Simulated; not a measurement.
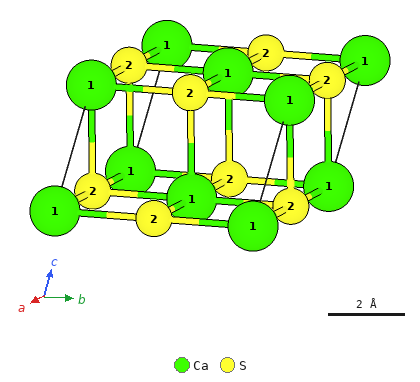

Fig. 1: The structure as given in the input (ball-and-stick view of the cell 2 times as large as that of the calculation, set on its symmetry axes, seen slightly off an axis; atoms are numbered from 1 in the order of the input). Near neighbours in the crystal (not all of them lie inside the picture): Ca has 6 S at 2.82 to 2.90 Å; S has 6 Ca at 2.82 to 2.90 Å.

**Single-point calculation of CaS**

- system: CaS (C2/m, 2 atoms in the cell)
- method: DFT PBEsol, scalar-relativistic, plane waves, PAW, no spin polarisation

The structure derives from an entry of the Crystallography Open Database. Figures and captions count atoms from 1; the log counts them from 0 in places.

## Input file
```yaml
crystal:
  lattice:
    - [-0.0493007575, 2.81718614, 2.8946587589]
    - [2.7678853826, 0.0, 2.8453580014]
    - [2.81718614, 2.81718614, -0.0493007575]
  atoms:
    - { symbol: Ca, position: [0.0, 0.0, 0.0] }
    - { symbol: S, position: [0.5, 0.5, 0.5] }
basis:
  ecutwfc: 420
kpoints:
  mp_grid: { grid: [8, 8, 8] }
hamiltonian:
  xc: pbesol
  pseudopotentials: { kind: paw }
scf:
  occupations: { method: gaussian, width: 0.05 }
output:
  forces: true
  stress: true
  eigenvalues: true
  write_density: true
  write_potential: true
  elf: true
  volumetric_format: npy
```

Hardware: 1 thread of Arm Neoverse N1, 98 GiB of memory available, shared host.

Run as:
```bash
dft run input.yaml --threads 1 --pin off --max-ram 2048MiB --backend cpu --events-out ev --progress --plain --runs-dir out
```

## Log
```
Engine: dft, aarch64-unknown-linux-gnu
Pseudopotentials: kind: paw
Pseudopotential: Ca, paw, valence charge 10, recommended cutoff 420 eV (normal), Ca.paw
Pseudopotential: S, paw, valence charge 6, recommended cutoff 420 eV (normal), S.paw
Functional definition: PBEsol
  exchange = pbesol_x
  correlation = pbesol_c
Crystal: 2 atoms, lattice volume = 45.933 Å³
Basis set: ecut = 420 eV, 905 PW (Γ), exchange–correlation on 60×54×54 points (8 copies of the dense FFT grid, shifted against one another)
Bands: 12, of which v1, the nominal top of the filled ones, is band 8 counted from 1 (7 counted from 0)
Symmetry: 4 space group operations
Space group: C2/m (ITA 12), of the structure as read, at distance tolerance 3.6e-5 Å
k-points: 150 of 512
Non-local potential: Ca, projectors of the file, l = 0: 3, l = 1: 2, l = 2: 2
Non-local potential: S, projectors of the file, l = 0: 2, l = 1: 2, l = 2: 2
PAW form: soft (Blöchl's): semilocal exchange-correlation on the pseudo side does not see the compensation charge
PAW frozen core: Ca, regenerated for the run's functional, and the local potential with it (the file was generated under x = pbe(κ = 0.804, μ = 0.2195149727645171), c = pbe(β = 0.06672455060314922))
PAW frozen core: S, regenerated for the run's functional, and the local potential with it (the file was generated under x = pbe(κ = 0.804, μ = 0.2195149727645171), c = pbe(β = 0.06672455060314922))
PAW one-centre angular grid: Ca, 110 points (default); XC on 64 Gauss nodes
PAW one-centre angular grid: S, 110 points (default); XC on 64 Gauss nodes
Initial density: superposition of atomic densities (neutral atoms: chi_scale 0, normalization atom), corrected by the library's trained network
Initial wavefunctions: pseudopotential atomic-orbital guess
Functional: x = pbesol(κ = 0.804, μ = 0.12345679012345678), c = pbesol(β = 0.046)
SCF iter   1: F=—  HF=-2683.039495 eV  |F-HF|=—  |Δ(HF+E_count)|=         —  Δρ=4.17e-3  dr2=1.30e-2  ethr=1.77e-3  ⟨swp⟩=6.9  Hψ=12779  notcnv=0
preconditioner: auto → none  [insulator: Δε(μ)=2.044 eV  Ē_g=16.182 eV  σ=0.050 eV  W_gap=1.00  n_scr=14 (ndim 8)  ℏωp=20.5 eV  f_vac=0.000  D(μ)=0.00/eV (n_scr^D=0)  ε∞_Penn≈2.6]
SCF iter   2: F=—  HF=-2683.035114 eV  |F-HF|=—  |Δ(HF+E_count)|=   4.38e-3  Δρ=1.23e-3  dr2=4.64e-4  ethr=8.12e-5  ⟨swp⟩=2.0  Hψ=4023  notcnv=0
SCF iter   3: F=—  HF=-2683.035048 eV  |F-HF|=—  |Δ(HF+E_count)|=   6.63e-5  Δρ=5.06e-4  dr2=9.05e-5  ethr=2.90e-6  ⟨swp⟩=2.0  Hψ=2807  notcnv=0
SCF iter   4: F=—  HF=-2683.035063 eV  |F-HF|=—  |Δ(HF+E_count)|=   1.45e-5  Δρ=1.40e-4  dr2=4.45e-6  ethr=5.65e-7  ⟨swp⟩=2.0  Hψ=2234  notcnv=0
iter 5 did not close the SCF: its close was put off for the readings that it lacked (scf_convergence_deferred on its scf_iter line)
SCF iter   5: F=-2683.035064 eV  HF=-2683.035064 eV  |F-HF|=2.79e-8  |Δ(HF+E_count)|=   1.22e-6  Δρ=9.96e-6  dr2=5.10e-8  ethr=2.78e-8  ⟨swp⟩=2.0  Hψ=2385  notcnv=0
SCF iter   6: F=-2683.035064 eV  HF=-2683.035064 eV  |F-HF|=1.71e-10  |Δ(HF+E_count)|=   1.40e-9  Δρ=1.98e-6  dr2=1.13e-9  ethr=3.19e-10  ⟨swp⟩=5.9  Hψ=10001  notcnv=0
SCF 1 converged in 6 iterations: F = -2683.035064 eV  dr2 = 1.13e-9
  greatest PAW one-centre occupation: 0.995 electrons in one spin orbital (limit 2), on the Ca atom at site 0 (counted from 0), in its partial waves of l = 0
SCF converged after 6 iterations
Free energy (F): -2683.035064 eV
Harris-Foulkes:  -2683.035064 eV  (|F-HF|=1.71e-10)
Internal energy: -2683.035064 eV  (E = F + TS)
E sigma→0 (E₀):  -2683.035064 eV
Fermi energy:    7.096169 eV
--- Per-component energies (eV) ---
  E_band       = -134.062148
  E_kinetic    = 385.747253
  E_local      = -821.503945  (includes V_loc(G=0)·N_el)
  E_nonlocal   = 92.845609
  E_hartree    = 268.969994
  E_xc         = -233.159240
  E_vxc        = -259.297780  (∫ρ·V_xc dr)
  E_paw        = -1420.977736  (= ΣΔE_a)
  E_vpaw       = -69.793415  (= ΣTr[D̂ρ^β])
  E_aug_tail   = -0.000004  (compensation charges beyond the density's cutoff)
  E_ewald      = -955.137738
  E_core_change = 0.180744  (= ΣΔE_core)
  E_smearing   = -0.000000  (= −TS)
  E_closure    = -0.000000  (closes the sum)
  Σ components = -2683.035064   (vs F -2683.035064, Δ=0.00e0)
--- Forces (eV/Å), atoms counted from 1 ---
  atom   1  Ca    -0.00000000     0.00000000     0.00000000
  atom   2  S     -0.00000000     0.00000000     0.00000000
  max |Σ_I F_I| component: 4.73e-30 eV/Å
--- Stress (GPa, compression-positive) ---
       -0.638309       0.000000       1.137634
        0.000000      -0.684573       0.000000
        1.137634       0.000000      -3.212158
  P = ⅓ Tr σ = -1.5117 GPa (-15.117 kbar)
--- Band table (eV; the first three rows and the last of 150) ---
  k-point 0: bands = ["-33.0472", "-14.1169", "-14.1088", "-14.1076", "-5.4004", "5.8556", "5.9468", "6.0301", "9.8091", "9.8270", "10.1671", "10.1690"]
  k-point 1: bands = ["-33.0456", "-14.1355", "-14.1183", "-14.1094", "-5.2915", "5.2050", "5.6920", "5.8051", "9.9410", "10.2703", "10.3665", "10.6053"]
  k-point 2: bands = ["-33.0415", "-14.1977", "-14.1245", "-14.1121", "-5.0148", "4.0265", "5.2482", "5.3649", "10.1401", "10.8069", "10.9442", "11.8183"]
  k-point 149: bands = ["-33.0322", "-14.2454", "-14.1555", "-14.1541", "-4.7763", "3.5479", "5.1787", "5.1812", "8.1778", "11.4686", "11.8559", "12.6658"]
```

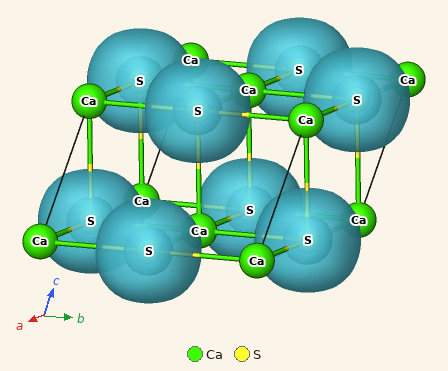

Fig. 2: Isosurface of the electron localisation function at 0.75 (cyan), seen at an oblique angle. Only the valence region is drawn (cores and ρ < 0.01 e/Å³ removed). Sticks mark near contacts. The outline is the cell set on symmetry axes. Profiles from the grid: Ca–S (2.82 Å): the ELF is about 0.30 at the midpoint, as expected for ionic bonding with no shared pair. Ca–S (2.90 Å): the ELF is about 0.30 at the midpoint, as expected for two separate closed shells. In a PAW calculation such maps are meaningful between the atoms, not at the nuclei.

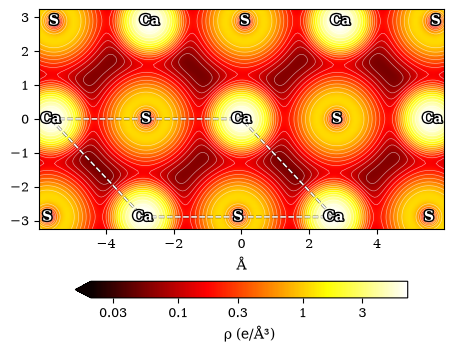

Fig. 3: Valence electron density on the (010) plane of the conventional cell. The section cuts through Ca and S sites. Ca–S (2.82 Å): ρ is about 0.21 e/Å³ halfway. Ca–S (2.90 Å): ρ is about 0.18 e/Å³ halfway, with its minimum of 0.16 e/Å³ about 1.3 Å from Ca. Away from the nuclei the density in this plane falls to 0.05 e/Å³ at its lowest.

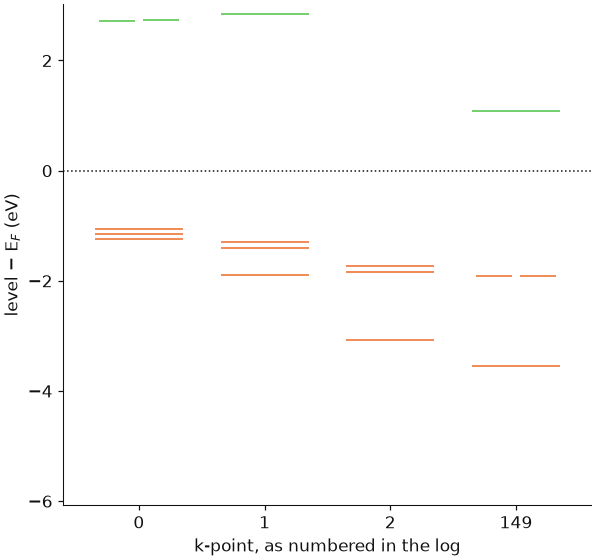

Fig. 4: Kohn–Sham levels near the Fermi level (dotted) at the few k-points that the log prints; levels within 0.02 eV of each other stand side by side. Among these points the highest filled and lowest empty levels are 2.15 eV apart; the gap on the full mesh, 2.13 eV, has an edge at a point that isn't printed.

## Summary

| quantity | value |
| --- | --- |
| outcome | converged |
| space group (tolerance 0.01 Å) | C2/m (12) |
| electrons treated | 16 |
| free energy | −2683.0351 eV |
| Fermi energy | 7.096 eV |
| gap on the k-point mesh | 2.13 eV |
| pressure | −1.51 GPa |
| largest force (length of the vector) | under 0.001 eV/Å |
| wall time | 9.3 s |
| peak memory | 0.35 GiB |
